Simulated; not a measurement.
Geometry relaxation of HfN

The run: geometry relaxation of HfN (P6₃/mmc, 8 atoms in the cell). Method and program: DFT r2SCAN, scalar-relativistic, plane waves, PAW, no spin polarisation.

The structure derives from a Materials Project entry. It belongs to a series of runs on one base structure; here: 0 of 4 Hf sites taken by Si, cell and atoms relaxed.

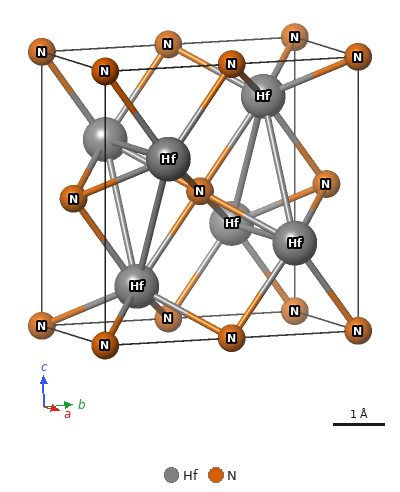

**Figure 1.** The input geometry (ball-and-stick view of the cell of the calculation, seen slightly off an axis). An atom can appear more than once, as a periodic image.

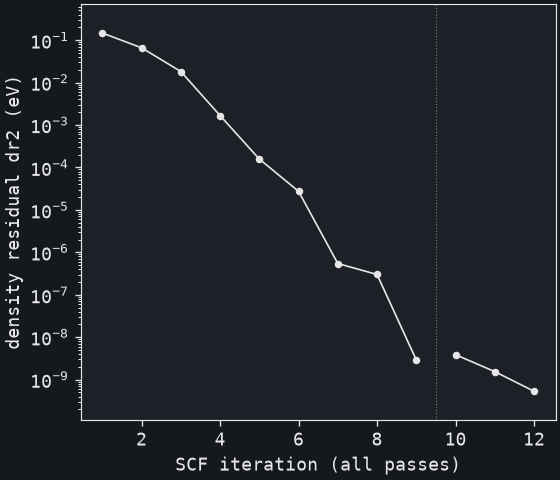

**Figure 2.** Convergence of the self-consistent field: density residual dr2 against the SCF iteration. The dotted lines part the SCF passes of the relaxation: geometry steps, rejected trials and re-solves on a re-selected basis. The passes take 9 and 3 iterations.

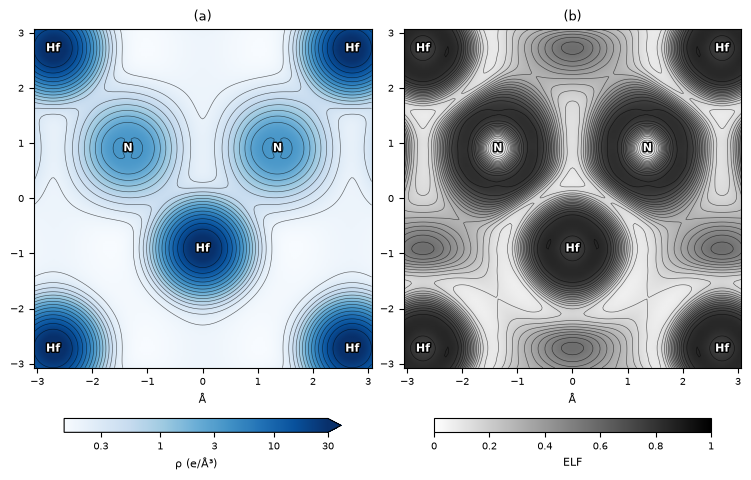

**Figure 3.** (a) valence charge density (pseudo); (b) electron localisation function on the (100) plane of the calculation cell. Hf–N (2.27 Å): ρ at the midpoint is about 0.51 e/Å³; the ELF is about 0.15 at the midpoint; no shared pair; the contact is polar. Away from the nuclei the density in this plane falls to 0.14 e/Å³ at its lowest. The ELF has a maximum of about 0.55 in the space between the atoms. The strong features right at Hf lie inside the PAW spheres (semicore, d or f shells) and say nothing about bonding. The fields are those of the smooth PAW valence density.

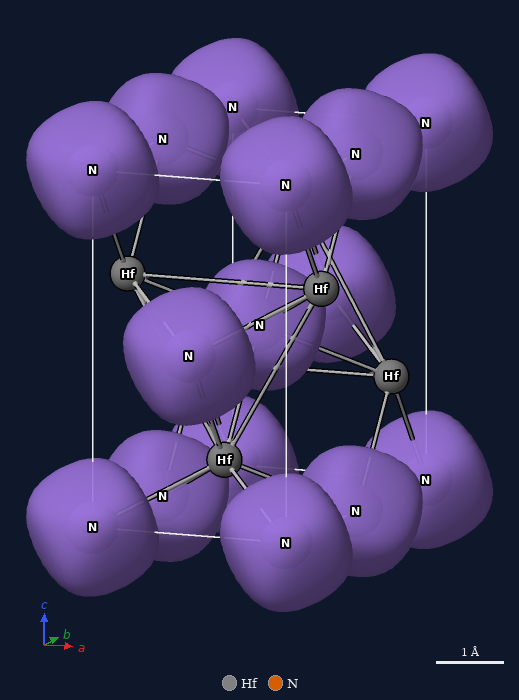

**Figure 4.** Isosurface of the electron localisation function at 0.6 (purple), seen slightly off an axis. Only the valence region is drawn (cores and ρ < 0.01 e/Å³ removed). Sticks mark near contacts. The outline is the calculation cell. Values along the shortest contacts: Hf–N (2.27 Å): the ELF is about 0.15 at the midpoint; no shared pair; the contact is polar. Hf–Hf (3.14 Å): the ELF is about 0.15 at the midpoint (no shared electron pair).

The input that produced these results follows, with the program's output.

Input:
```yaml
crystal:
  lattice:
    - [-1.5721505418, 2.7230446154, 0.0]
    - [0.0, 0.0, 5.4252449671]
    - [4.7164516252, 2.7230446155, 0.0]
  atoms:
    - { symbol: Hf, position: [1.0, 0.75, 0.3333333333] }
    - { symbol: Hf, position: [0.5, 0.75, 0.8333333333] }
    - { symbol: Hf, position: [0.5, 0.25, 0.1666666667] }
    - { symbol: Hf, position: [1.0, 0.25, 0.6666666667] }
    - { symbol: "N", position: [0.0, 0.0, 0.0] }
    - { symbol: "N", position: [0.5, 0.0, 0.5] }
    - { symbol: "N", position: [0.0, 0.5, 0.0] }
    - { symbol: "N", position: [0.5, 0.5, 0.5] }
basis:
  ecutwfc: 500
kpoints:
  mp_grid: { grid: [12, 8, 8] }
hamiltonian:
  xc: r2scan
scf:
  occupations: { method: gaussian, width: 0.1 }
output:
  forces: true
  stress: true
  eigenvalues: true
  write_density: true
  write_potential: true
  elf: true
  volumetric_format: npy
relax:
  adjacent_minimum: "off"
  f_tol: 0.015
  max_steps: 60
  cell: { stress_tol: 0.15 }
```

Command:
```bash
dft run input.yaml --threads 1 --pin off --max-ram 2560MiB --backend cpu --events-out ev --progress --plain --runs-dir out
```

What the program printed:
```
Engine: dft, x86_64-unknown-linux-gnu
Pseudopotentials: kind: paw
Pseudopotential: Hf, paw, valence charge 26, recommended cutoff 500 eV (meta_gga), Hf.paw
Pseudopotential: N, paw, valence charge 5, recommended cutoff 500 eV (meta_gga), N.paw
Functional definition: r2SCAN
  parameter k0 = 0.174
  parameter k1 = 0.065
  parameter a1 = 4.9479
  exchange = r2scan_x(k0 = k0, k1 = k1, a1 = a1)
  correlation = r2scan_c
Crystal: 8 atoms, lattice volume = 92.903 Å³
Basis set: ecut = 500 eV, 2347 PW (Γ), exchange–correlation on 96×160×160 points (64 copies of the dense FFT grid, shifted against one another)
Bands: 75, of which v1, the nominal top of the filled ones, is band 62 counted from 1 (61 counted from 0)
Symmetry: 16 space group operations
Space group: P63/mmc (ITA 194), of the structure as read, at distance tolerance 4.5e-5 Å
k-points: 175 of 768
Non-local potential: Hf, projectors of the file, l = 0: 3, l = 1: 2, l = 2: 2, l = 3: 3
Non-local potential: N, projectors of the file, l = 0: 2, l = 1: 2, l = 2: 1
PAW form: soft (Blöchl's): semilocal exchange-correlation on the pseudo side does not see the compensation charge
PAW frozen core: Hf, regenerated for the run's functional (the file was generated under x = pbe(κ = 0.804, μ = 0.2195149727645171), c = pbe(β = 0.06672455060314922))
PAW frozen core: N, regenerated for the run's functional (the file was generated under x = pbe(κ = 0.804, μ = 0.2195149727645171), c = pbe(β = 0.06672455060314922))
PAW one-centre angular grid: Hf, 974 points (default); XC on 160 Gauss nodes
PAW one-centre angular grid: N, 302 points (default); XC on 160 Gauss nodes
Initial density: superposition of atomic densities (neutral atoms: chi_scale 0, normalization atom), corrected by the library's trained network
Initial wavefunctions: pseudopotential atomic-orbital guess
Functional: x = r2scan, c = r2scan; τ floored in thin density (d = 2e-4 eV/Å³)
SCF iter   1: F=—  HF=-64486.211879 eV  |F-HF|=—  |Δ(HF+E_count)|=         —  Δρ=1.37e-2  dr2=1.47e-1  dr2_τ=5.76e-1  ethr=1.77e-3  ⟨swp⟩=4.9  Hψ=39515  notcnv=0  defer=229
preconditioner: auto → Kerker (q_TF=auto, 2.863 Å⁻¹)  [metal: Δε(μ)=0.027 eV  Ē_g=19.146 eV  σ=0.100 eV  W_gap=0.15  n_scr=38 (ndim 8)  ℏωp=41.5 eV  f_vac=0.000  D(μ)=1.10/eV (n_scr^D=4)]
SCF iter   2: F=—  HF=-64486.449351 eV  |F-HF|=—  |Δ(HF+E_count)|=   2.37e-1  Δρ=8.25e-3  dr2=6.59e-2  dr2_τ=4.17e-3  ethr=1.18e-4  ⟨swp⟩=2.0  Hψ=27260  notcnv=0  defer=1090
SCF iter   3: F=—  HF=-64486.440917 eV  |F-HF|=—  |Δ(HF+E_count)|=   8.43e-3  Δρ=5.12e-3  dr2=1.82e-2  dr2_τ=1.69e-3  ethr=5.31e-5  ⟨swp⟩=2.0  Hψ=19006  notcnv=0  defer=1090
SCF iter   4: F=—  HF=-64486.440383 eV  |F-HF|=—  |Δ(HF+E_count)|=   5.35e-4  Δρ=1.55e-3  dr2=1.67e-3  dr2_τ=1.27e-4  ethr=1.47e-5  ⟨swp⟩=2.0  Hψ=14642  notcnv=0  defer=1090
SCF iter   5: F=—  HF=-64486.440540 eV  |F-HF|=—  |Δ(HF+E_count)|=   1.57e-4  Δρ=3.51e-4  dr2=1.58e-4  dr2_τ=6.50e-6  ethr=1.35e-6  ⟨swp⟩=2.0  Hψ=19954  notcnv=0  defer=1090
SCF iter   6: F=—  HF=-64486.440562 eV  |F-HF|=—  |Δ(HF+E_count)|=   2.27e-5  Δρ=1.76e-4  dr2=2.74e-5  dr2_τ=2.83e-6  ethr=1.28e-7  ⟨swp⟩=2.0  Hψ=22858  notcnv=0  defer=1090
SCF iter   7: F=—  HF=-64486.440561 eV  |F-HF|=—  |Δ(HF+E_count)|=   1.75e-6  Δρ=2.62e-5  dr2=5.46e-7  dr2_τ=5.67e-8  ethr=2.21e-8  ⟨swp⟩=2.0  Hψ=20125  notcnv=0  defer=1090
SCF iter   8: F=—  HF=-64486.440561 eV  |F-HF|=—  |Δ(HF+E_count)|=   2.89e-7  Δρ=1.65e-5  dr2=3.01e-7  dr2_τ=1.74e-8  ethr=8.06e-11  ⟨swp⟩=12.8  Hψ=112087  notcnv=0
SCF iter   9: F=-64486.440561 eV  HF=-64486.440561 eV  |F-HF|=6.29e-9  |Δ(HF+E_count)|=   1.77e-8  Δρ=1.95e-6  dr2=2.92e-9  dr2_τ=5.19e-10  ethr=8.06e-11  ⟨swp⟩=6.0  Hψ=87893  notcnv=0
SCF 1 converged in 9 iterations: F = -64486.440561 eV  dr2 = 2.92e-9
  greatest PAW one-centre occupation: 0.998 electrons in one spin orbital (limit 2), on the Hf atom at site 3 (counted from 0), in its partial waves of l = 3
relax step   1: F+E_penalty+E_count = -64486.44056096 eV  Δ(F+E_penalty+E_count) = +0.000e0 eV  max|allowed force component| = 4.648e-3 eV/Å  Δτ_max = 0.0000 Å  P = -0.029 GPa  Ω = 92.903 Å³  (9 SCF iters, dr2 threshold 1.00e-7 eV, accepted)
Initial density: handed on by an earlier stage of this run
Initial wavefunctions: pseudopotential atomic-orbital guess (no wavefunctions were taken with the density)
iter 1 solved again at ethr=4.37e-8 eV; its pass at ethr=3.10e-3 eV (dr2=5.41e-5 eV) is discarded
SCF iter   1: F=—  HF=-64486.440562 eV  |F-HF|=—  |Δ(HF+E_count)|=         —  Δρ=2.10e-6  dr2=3.88e-9  dr2_τ=3.81e-10  ethr=4.37e-8  ⟨swp⟩=3.1  Hψ=77273  notcnv=0
eigensolver tolerance schedule: the retry pair's looser diagonalisation over-reported the residual by 13970.11 of it (diagonalisation noise at 0.25 of the residual, at the tolerance the schedule requests for it); recorded, not acted on — ethr = c·dr2/N_el stays at c = 1.0e-1
preconditioner: auto → Kerker (q_TF=auto, 2.863 Å⁻¹)  [metal: Δε(μ)=0.012 eV  Ē_g=18.940 eV  σ=0.100 eV  W_gap=0.07  n_scr=38 (ndim 8)  ℏωp=41.5 eV  f_vac=0.000  D(μ)=1.05/eV (n_scr^D=4)]
SCF iter   2: F=—  HF=-64486.440561 eV  |F-HF|=—  |Δ(HF+E_count)|=   1.13e-6  Δρ=1.90e-6  dr2=1.55e-9  dr2_τ=4.85e-10  ethr=3.13e-12  ⟨swp⟩=3.0  Hψ=34795  notcnv=0
SCF iter   3: F=-64486.440561 eV  HF=-64486.440561 eV  |F-HF|=2.91e-10  |Δ(HF+E_count)|=  1.53e-10  Δρ=1.06e-6  dr2=5.34e-10  dr2_τ=3.12e-11  ethr=1.00e-12  ⟨swp⟩=7.7  Hψ=71753  notcnv=0
SCF 2 converged in 3 iterations: F = -64486.440561 eV  dr2 = 5.34e-10
relax step   2: F+E_penalty+E_count = -64486.44056097 eV  Δ(F+E_penalty+E_count) = -5.413e-9 eV  max|allowed force component| = 4.648e-3 eV/Å  Δτ_max = 0.0000 Å  P = -0.029 GPa  Ω = 92.903 Å³  stress off target by 5.14e-2 GPa  SCF on the basis re-selected at this cell (its energy is not comparable with the rows above)  (3 SCF iters)
basis re-selected at this cell: Δ(F+E_penalty+E_count) = -5.413e-9 eV, ΔP = -0.000 GPa vs the last step (what re-selecting the basis moved, of the pressure what is left beyond the Pulay correction that the steps carried, after the strain that the cell walked since its last selection, with what the two solves' SCF thresholds leave and, on support functions, any second-order correction that the steps lacked; it is no measure of the basis error at this ecutwfc). This SCF's stress stands 5.14e-2 GPa from its target on what of the cell is left free (relax.cell.stress_tol is 1.50e-1 GPa) and its largest allowed force component is 4.65e-3 eV/Å (relax.f_tol is 1.50e-2 eV/Å): within both
SCF converged after 3 iterations
Free energy (F): -64486.440561 eV
Harris-Foulkes:  -64486.440561 eV  (|F-HF|=2.91e-10)
Internal energy: -64486.435312 eV  (E = F + TS)
E sigma→0 (E₀):  -64486.437936 eV
Entropy (-TS):   -0.005249 eV (-0.656 meV/atom)
Fermi energy:    23.286857 eV
--- Per-component energies (eV) ---
  E_band       = 621.960446
  E_kinetic    = 2230.084703
  E_local      = -18983.805874  (includes V_loc(G=0)·N_el)
  E_nonlocal   = -4812.914331
  E_hartree    = 9011.478022
  E_xc         = -1378.799782
  E_vxc        = -1520.183847  (∫ρ·V_xc dr)
  E_paw        = -28323.322483  (= ΣΔE_a)
  E_vpaw       = 5609.017974  (= ΣTr[D̂ρ^β])
  E_aug_tail   = 0.000068  (compensation charges beyond the density's cutoff)
  E_vtau       = 76.805041  (kinetic-family band-sum trace: ∫τ·v_τ [+ j·A + Jᵃ·Aᵃ] dr)
  E_ewald      = -22230.323464
  E_core_change = 1.167829  (= ΣΔE_core)
  E_smearing   = -0.005249  (= −TS)
  E_closure    = -0.000000  (closes the sum)
  Σ components = -64486.440561   (vs F -64486.440561, Δ=0.00e0)
--- Forces (eV/Å), atoms counted from 1 ---
  atom   1  Hf    -0.00464823    -0.00268366     0.00000000
  atom   2  Hf    -0.00464823    -0.00268366     0.00000000
  atom   3  Hf     0.00464823     0.00268366     0.00000000
  atom   4  Hf     0.00464823     0.00268366     0.00000000
  atom   5  N      0.00000000     0.00000000     0.00000000
  atom   6  N     -0.00000000    -0.00000000    -0.00000000
  atom   7  N      0.00000000    -0.00000000     0.00000000
  atom   8  N      0.00000000    -0.00000000     0.00000000
  max |Σ_I F_I| component: 1.39e-17 eV/Å
--- Stress (GPa, compression-positive) ---
       -0.012913       0.022213      -0.000000
        0.022213      -0.038562       0.000000
       -0.000000       0.000000      -0.035437
  P = ⅓ Tr σ = -0.0290 GPa (-0.290 kbar)
--- Band table (eV; the first three rows and the last of 175) ---
  k-point 0: bands = ["-40.9973", "-40.9492", "-40.9298", "-40.9143", "-9.6807", "-9.6046", "-9.3997", "-9.1987", "-8.9581", "-8.9564", "-8.8308", "-8.7863", "-8.7261", "-8.7259", "-8.6705", "-8.6703", "5.0913", "6.9692", "7.0170", "7.8838", "10.5907", "10.6008", "10.6063", "10.6063", "10.6372", "10.6445", "10.6449", "10.6552", "10.6573", "10.6601", "10.6649", "10.6676", "10.6688", "10.6689", "10.6703", "10.6703", "10.6761", "10.6789", "10.6861", "10.6861", "10.6995", "10.7030", "10.7155", "10.7319", "10.7429", "10.7448", "10.7557", "10.7614", "14.3937", "14.8244", "17.0626", "17.1534", "17.5172", "18.2632", "18.2633", "19.4721", "19.4722", "19.7460", "20.4191", "20.6192", "21.3447", "22.8406", "24.1409", "24.1415", "24.4562", "25.3167", "25.3169", "25.3565", "25.7504", "26.2009", "27.8608", "28.0634", "28.9589", "29.1223", "29.1226"]
  k-point 1: bands = ["-40.9950", "-40.9477", "-40.9330", "-40.9151", "-9.6665", "-9.5731", "-9.3741", "-9.2290", "-8.9502", "-8.9400", "-8.8318", "-8.7813", "-8.7597", "-8.7370", "-8.7029", "-8.6728", "5.1648", "6.9432", "7.0032", "7.8479", "10.5928", "10.6043", "10.6088", "10.6103", "10.6381", "10.6394", "10.6442", "10.6593", "10.6593", "10.6601", "10.6625", "10.6659", "10.6669", "10.6697", "10.6703", "10.6713", "10.6735", "10.6818", "10.6862", "10.6869", "10.6981", "10.6997", "10.7155", "10.7310", "10.7401", "10.7418", "10.7555", "10.7593", "14.4968", "14.8935", "17.0924", "17.1363", "17.5723", "18.0475", "18.3199", "19.3630", "19.3748", "19.6907", "20.4650", "20.6257", "21.2281", "22.9438", "23.5132", "24.2637", "24.7770", "25.4774", "25.5945", "25.6557", "26.0361", "26.2951", "27.4960", "28.0173", "28.7293", "28.9661", "29.0356"]
  k-point 2: bands = ["-40.9882", "-40.9434", "-40.9413", "-40.9179", "-9.6252", "-9.4826", "-9.3007", "-9.3006", "-8.9273", "-8.9078", "-8.8573", "-8.8354", "-8.7908", "-8.7670", "-8.7659", "-8.6821", "5.3737", "6.7335", "7.1003", "7.7462", "10.5985", "10.6141", "10.6162", "10.6216", "10.6336", "10.6392", "10.6408", "10.6555", "10.6572", "10.6621", "10.6634", "10.6648", "10.6660", "10.6678", "10.6706", "10.6742", "10.6783", "10.6824", "10.6866", "10.6879", "10.6903", "10.6943", "10.7157", "10.7270", "10.7320", "10.7340", "10.7550", "10.7550", "14.7840", "15.0918", "16.9110", "17.3530", "17.5318", "17.7341", "18.4813", "19.0785", "19.0806", "19.5322", "20.5951", "20.6460", "21.0098", "22.5880", "23.2874", "24.6256", "25.4610", "25.5801", "25.9051", "26.2898", "26.5684", "26.8160", "27.0461", "27.8584", "27.8929", "28.5810", "29.0643"]
  k-point 174: bands = ["-40.9221", "-40.9221", "-40.9221", "-40.9221", "-9.5835", "-9.5835", "-9.5835", "-9.5835", "-8.9904", "-8.9904", "-8.9904", "-8.9904", "-8.8732", "-8.8732", "-8.8732", "-8.8732", "6.9459", "6.9459", "6.9459", "6.9459", "10.6506", "10.6506", "10.6506", "10.6506", "10.6553", "10.6553", "10.6553", "10.6553", "10.6555", "10.6555", "10.6555", "10.6555", "10.6748", "10.6748", "10.6748", "10.6748", "10.6898", "10.6898", "10.6898", "10.6898", "10.6933", "10.6933", "10.6933", "10.6933", "10.7329", "10.7329", "10.7329", "10.7329", "16.4265", "16.4265", "16.4265", "16.4265", "17.5802", "17.5802", "17.5802", "17.5802", "18.5360", "18.5360", "18.5360", "18.5360", "22.9709", "22.9709", "22.9709", "22.9709", "28.1492", "28.1492", "28.1492", "28.1492", "28.2167", "28.2167", "28.2167", "28.2167", "29.4140", "29.4140", "29.4140"]
--- Relaxed structure (1 steps of the walk, 1 accepted, 1 SCFs on fresh bases) ---
  F+E_penalty+E_count = -64486.44056097 eV   max|allowed force component| = 4.648e-3 eV/Å   (the final SCF, on the basis selected at the relaxed cell)
  cell:  # Å, volume = 92.9027 Å³
    - [-1.5721505417840638, 2.7230446154092007, 0.0]
    - [0.0, 0.0, 5.4252449671]
    - [4.716451625184065, 2.7230446155276025, 0.0]
  atoms:
    - { symbol: Hf, position: [1.0, 0.75, 0.3333333332999999] }
    - { symbol: Hf, position: [0.5, 0.75, 0.8333333332999999] }
    - { symbol: Hf, position: [0.5, 0.24999999999999997, 0.16666666669999997] }
    - { symbol: Hf, position: [1.0000000000000002, 0.24999999999999997, 0.6666666666999999] }
    - { symbol: N, position: [0.0, 0.0, 0.0] }
    - { symbol: N, position: [0.49999999999999994, 0.0, 0.4999999999999999] }
    - { symbol: N, position: [0.0, 0.49999999999999994, 0.0] }
    - { symbol: N, position: [0.49999999999999994, 0.49999999999999994, 0.4999999999999999] }
```

Trajectory as extended XYZ (Å, eV, eV/Å), 2 frames, from step=1 to step=2:
```
8
Lattice="-1.5722 2.7230 0.0000 0.0000 0.0000 5.4252 4.7165 2.7230 0.0000" Properties=species:S:1:pos:R:3:forces:R:3 step=1 energy=-64486.44056 pressure_GPa=-0.03
Hf    0.0000    3.6307    4.0689   -0.0046  -0.0027   0.0000
Hf    3.1443    3.6307    4.0689   -0.0046  -0.0027   0.0000
Hf    0.0000    1.8154    1.3563    0.0046   0.0027   0.0000
Hf    1.5722    4.5384    1.3563    0.0046   0.0027   0.0000
N     0.0000    0.0000    0.0000    0.0000   0.0000   0.0000
N     1.5722    2.7230    0.0000    0.0000   0.0000   0.0000
N     0.0000    0.0000    2.7126    0.0000   0.0000   0.0000
N     1.5722    2.7230    2.7126    0.0000   0.0000   0.0000
8
Lattice="-1.5722 2.7230 0.0000 0.0000 0.0000 5.4252 4.7165 2.7230 0.0000" Properties=species:S:1:pos:R:3:forces:R:3 step=2 energy=-64486.44056 pressure_GPa=-0.03
Hf    0.0000    3.6307    4.0689   -0.0046  -0.0027   0.0000
Hf    3.1443    3.6307    4.0689   -0.0046  -0.0027   0.0000
Hf    0.0000    1.8154    1.3563    0.0046   0.0027   0.0000
Hf    1.5722    4.5384    1.3563    0.0046   0.0027   0.0000
N     0.0000    0.0000    0.0000    0.0000   0.0000   0.0000
N     1.5722    2.7230    0.0000    0.0000   0.0000   0.0000
N     0.0000    0.0000    2.7126    0.0000   0.0000   0.0000
N     1.5722    2.7230    2.7126    0.0000   0.0000   0.0000
```

Results in brief:

```csv
quantity,value
outcome,converged
space group (tolerance 0.01 Å),P6₃/mmc (194)
electrons treated,124
free energy,−64486.4406 eV
Fermi energy,23.287 eV
gap on the k-point mesh,none (metallic)
pressure,−0.03 GPa
final volume,92.90 Å³
largest force (length of the vector) at the end,0.005 eV/Å
final cell,"a = 3.144 Å, b = 5.425 Å, c = 5.446 Å, α = 90.00°, β = 90.00°, γ = 90.00°"
hardware,"1 thread of AMD EPYC (Zen 3), 189 GiB of memory available, shared host"
wall time,11 min
peak memory,1.3 GiB
```

Spin–orbit coupling is left out, which matters for Hf.
